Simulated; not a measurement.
# In seen along its three axes

In (space group I4/mmm, No. 139), a = 3.235 Å and c = 5.032 Å. The picture shows the structure after relaxing cell and atoms with r²SCAN.

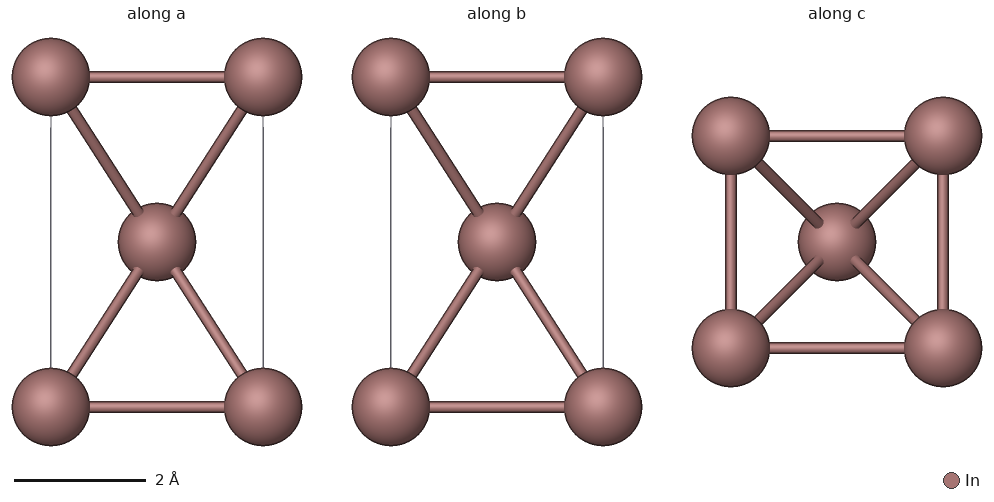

Down c the outline of the cell is a square, 3.23 Å on a side. The other two views show the cell's height c = 5.03 Å.

Atoms that lie behind one another merge in such a view: the 9 balls drawn show at 5 places down a, 5 places down b and 5 places down c.

Cost of the run (cell relaxation, r2SCAN, In, 1 atom, k-mesh 22×22×22, cutoff 500 eV): 29 s of wall time on 8 threads of Arm Neoverse V2, shared host.
